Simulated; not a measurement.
# A ladder of settings on KSrCO3F(011) slab (56 atoms), part 4 of 4

Aim: see how far forces, energy and gap of KSrCO3F(011) slab (56 atoms) move when the settings change, and what each change costs. A setting counts as converged where the r.m.s. difference of forces stays under 1 % of the r.m.s. force.

Kohn-Sham DFT, PBE, PAW (set soft_2), plane waves.

The cell: 8 K, 8 Sr, 8 C, 24 O and 8 F. Beside vacuum, support functions can miss their usual error bounds without a warning.

So far, spacing of highest filled and lowest empty level: step 11 (the reference in detail) 1.56.

### Step 12. Local order

These statistics describe the geometry on which the runs were made.

Normalised to the volume that the atoms fill. Pair distribution functions g(r), in bins of 0.2 Å:

```tsv
r (Å)	total	O-O	O-C	O-F	O-K	O-Sr	C-C
1.00	0.26	0.00	2.13	0.00	0.00	0.00	0.00
1.20	2.08	0.00	17.05	0.00	0.00	0.00	0.00
1.40	2.04	0.00	16.60	0.00	0.00	0.00	0.00
1.60	0.00	0.00	0.00	0.00	0.00	0.00	0.00
1.80	0.00	0.00	0.00	0.00	0.00	0.00	0.00
2.00	0.14	0.79	0.00	0.00	0.00	0.00	0.00
2.20	1.05	5.04	0.00	0.00	0.00	0.00	0.00
2.40	1.03	2.08	0.00	0.00	0.00	0.82	0.00
2.60	1.08	0.00	0.00	0.00	0.34	8.46	0.00
2.80	1.04	0.40	0.00	0.00	2.16	4.84	0.00
3.00	1.99	1.46	0.00	0.00	7.83	0.00	0.00
3.20	0.49	0.99	0.00	0.00	0.00	0.00	0.00
3.40	0.39	0.00	0.00	3.15	0.00	0.00	0.00
3.60	1.13	0.00	0.00	7.75	0.00	0.00	0.00
3.80	1.35	0.00	0.00	0.18	0.00	0.00	0.00
4.00	0.59	0.00	0.46	0.00	0.00	0.00	0.00
4.20	0.51	0.00	2.96	0.00	0.00	1.24	0.00
4.40	0.81	0.42	1.04	0.00	4.01	0.91	0.00
4.60	1.18	2.27	0.00	0.23	4.37	0.71	1.37
4.80	0.67	0.72	1.60	0.74	0.33	0.85	1.30
5.00	0.51	0.52	0.90	1.99	0.00	0.20	0.58
5.20	1.14	2.37	0.36	0.72	0.00	1.25	5.40
5.40	1.20	1.54	1.68	0.68	0.00	2.37	2.56
5.60	0.86	1.04	0.65	0.24	0.00	0.48	0.00
5.80	0.41	0.10	0.00	0.00	0.14	0.00	0.00
6.00	0.50	0.00	0.07	0.00	2.66	0.00	0.00
6.20	0.45	0.00	1.84	0.00	0.98	0.26	0.00
6.40	0.76	0.48	2.54	0.00	0.00	1.09	0.00
```

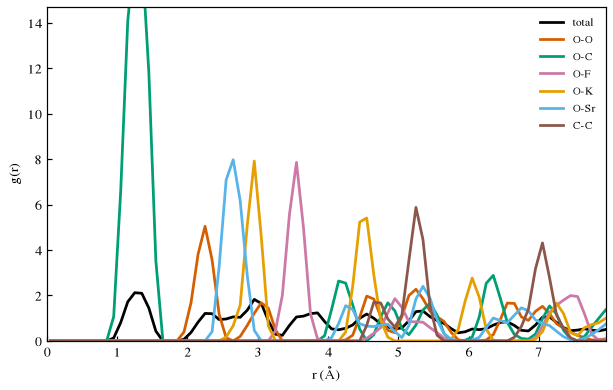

Pair distribution functions, lightly smoothed, with peaks cut at 14.

Bonds by pair of elements; cutoffs follow the first minimum of g(r), held within bounds set by covalent radii, and pairs that aren't listed don't count as bonded:

```tsv
pair A-B	cutoff (Å)	bonds	mean length (Å)	spread (Å)	shortest (Å)	B about A	A about B
O-C	1.73	24	1.30	0.114	1.07	1	3
O-K	3.43	36	2.94	0.085	2.65	1.5	4.5
O-Sr	3.23	40	2.65	0.1	2.44	1.67	5
F-K	3.46	16	3.04	0.102	2.86	2	2
F-Sr	2.95	12	2.33	0.08	2.19	1.5	1.5
```

How many atoms have how many bonded neighbours:

```tsv
element	mean	2	3	4	5	6	7
C	3	0	8	0	0	0	0
F	3.5	4	0	0	4	0	0
K	6.5	0	0	0	0	4	4
O	4.17	0	8	4	12	0	0
Sr	6.5	0	0	0	0	4	4
```

For some of the pairs, g(r) has its first main peak near 2.24 Å (O-O), 1.24 Å (O-C), 3.54 Å (O-F), 2.95 Å (O-K) and 2.63 Å (O-Sr). By these cutoffs all C atoms have 3, 50 % of F atoms have 2 and as many 5, 50 % of K atoms have 6 and as many 7 and 50 % of O atoms have 5 bonded neighbours.

Local excerpt of 18 atoms (numbers count through the whole input) about O34, which has 4 bonded neighbours where the commonest count for O is 5; x, y, z are measured from there.

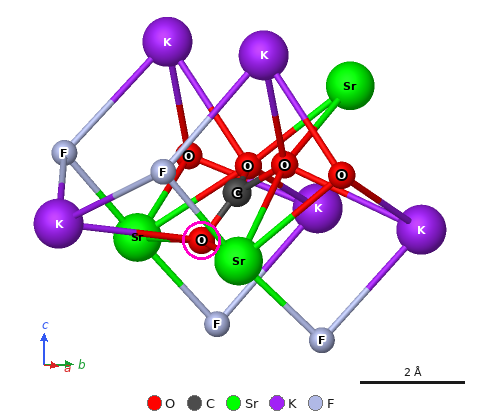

The atoms of the table, within 4.6 Å (arrows a, b, c point along x, y, z); some may hide others; the central atom is ringed.

```tsv
atom	x	y	z	distance (Å)	bonds	Löwdin charge (e)	Fx	Fy	Fz (eV/Å)
O34	0.00	0.00	0.00	0.00	4	-0.57	-0.46	-4.13	-3.36
C31	-0.07	0.75	0.93	1.20	3	0.65	1.61	7.35	5.67
O32	1.07	1.27	1.53	2.26	5	-0.75	-1.05	-2.24	-1.58
O5	-1.15	1.41	1.39	2.29	5	-0.69	0.46	-2.57	-1.25
Sr30	2.56	-0.25	-0.27	2.59	6	1.82	0.36	1.88	-0.28
Sr2	-2.61	-0.29	-0.08	2.63	6	1.82	-0.30	2.44	-1.19
K15	0.04	-3.01	0.32	3.03	7	0.84	0.15	-0.60	-0.14
F7	-2.58	1.40	-1.76	3.42	2	-0.80	-0.01	-0.52	1.16
F14	-2.46	-1.92	1.57	3.49	5	-0.78	0.06	-0.57	-0.30
F42	2.60	-1.88	1.47	3.53	5	-0.79	0.00	-0.33	-0.34
F35	2.71	1.47	-1.80	3.57	2	-0.79	-0.08	-0.38	1.06
Sr37	0.10	3.00	3.02	4.26	7	1.79	-0.09	-0.12	2.01
K1	-2.58	3.46	0.50	4.34	7	0.84	0.05	-0.39	-0.24
K29	2.68	3.52	0.36	4.44	7	0.84	0.08	-0.30	0.06
O4	-4.02	1.32	1.44	4.47	5	-0.78	-2.18	-1.75	-1.01
K8	-2.58	0.24	3.73	4.54	6	0.85	0.08	-0.61	0.40
K36	2.68	0.14	3.74	4.60	6	0.85	-0.22	-0.25	0.18
O33	4.21	1.21	1.49	4.63	5	-0.64	-0.22	-0.34	-0.15
```

The column of bonds counts only the pairs O-C within 1.73 Å, O-K within 3.43 Å, O-Sr within 3.23 Å, F-K within 3.46 Å, F-Sr within 2.95 Å; other neighbours, such as metal atoms beside each other in a compound, aren't counted, and periodic images can show an atom twice.

### Step 13. Summary of results

```json
{
 "free energy per atom": "-1121.0878 eV/atom",
 "r.m.s. force component": "3.663 eV/Å",
 "gap (highest filled to lowest empty level)": "1.556 eV",
 "potential in mid-vacuum, over the Fermi level": "4.455 eV",
 "wall time of the 8 DFT runs": "7.5 min"
}
```

In words: Tightening the reference moves its forces by 0.15 % with a cutoff of 600 eV and 0.092 % with cutting off the images along the normal, within the tolerance. No finished run tests a denser k-mesh on its own, so convergence there is open. Of the other numerical variants, basis.xc_grid = 4 and scf.mixing.preconditioner = "ldos" (5.0e-4 %) and support functions medium (0.23 %) stay within 1 % of the reference. Among the changes of functional, dispersion, potentials or spin set against this reference that can be judged, r2SCAN+rVV10 (500 eV) moves the forces most, by 201 meV/Å r.m.s. (5.5 %). Left aside here: spin polarised (0.025 meV/Å). At 56 atoms the run with support functions medium takes roughly 3.3 times the time of plane waves (whose run also made extra analyses, so the like-for-like ratio is larger), in 13 SCF cycles against 10. In energy the support functions at preset levels lie below plane waves at 420 eV. Their grid holds more waves than that cutoff, so part of the difference is likely the reference's own basis error.

The highest filled and lowest empty levels differ by 1.56 eV on the run's k-points; the mesh holds the band edges only if they fold onto it, so the gap at this level can be narrower or closed, and states at the surface or the caps may set it. The potential stands 5.28 eV above the highest filled level over the upper face and 5.24 eV under the lower one, a reading of the ionisation potential at this level on the run's k-points, but a rough one: there is no dipole correction, and the values are taken inside the vacuum, not at the faces. By these cutoffs all C atoms have 3, 50 % of F atoms have 2 and as many 5, 50 % of K atoms have 6 and as many 7 and 50 % of O atoms have 5 bonded neighbours.

**Limits.** The geometry was built by rule, was displaced at random and isn't relaxed at this level: its force components are 3.7 eV/Å r.m.s. The published positions, changed by the recipe (random displacements or longer bonds to H), lie far from the minimum at this level of theory.

Wall times in the study that this comes from, which may hold more runs than are used here (KSrCO3F, 56 atoms, k-mesh 2×1×1), all on 8 threads of Arm Neoverse V2, shared host:

| run | level | cutoff | runs | wall time |
| --- | --- | --- | --- | --- |
| SCF and DOS | PBE | 420 eV | 3 | 28 to 58 s each |
| SCF and DOS | BLYP | 420 eV | 1 | 26 s |
| SCF and DOS | r2SCAN+rVV10 | 500 eV | 1 | 2.1 min |
| SCF | PBE, medium-accuracy support functions | 631 eV | 1 | 93 s |
| SCF and DOS | PBE | 600 eV | 1 | 47 s |
| SCF and DOS | PBE, spin-polarised | 420 eV | 1 | 43 s |

[Logs are printed without paths, hosts, clocks, repeated set-up lines and the standing remarks that a program may print on its own settings, such as how far it seeks lower states.]

[Hosts, paths, dates, database ids (printed as entryN), source tags and the programs' standing remarks are cut or masked in the printed files.]
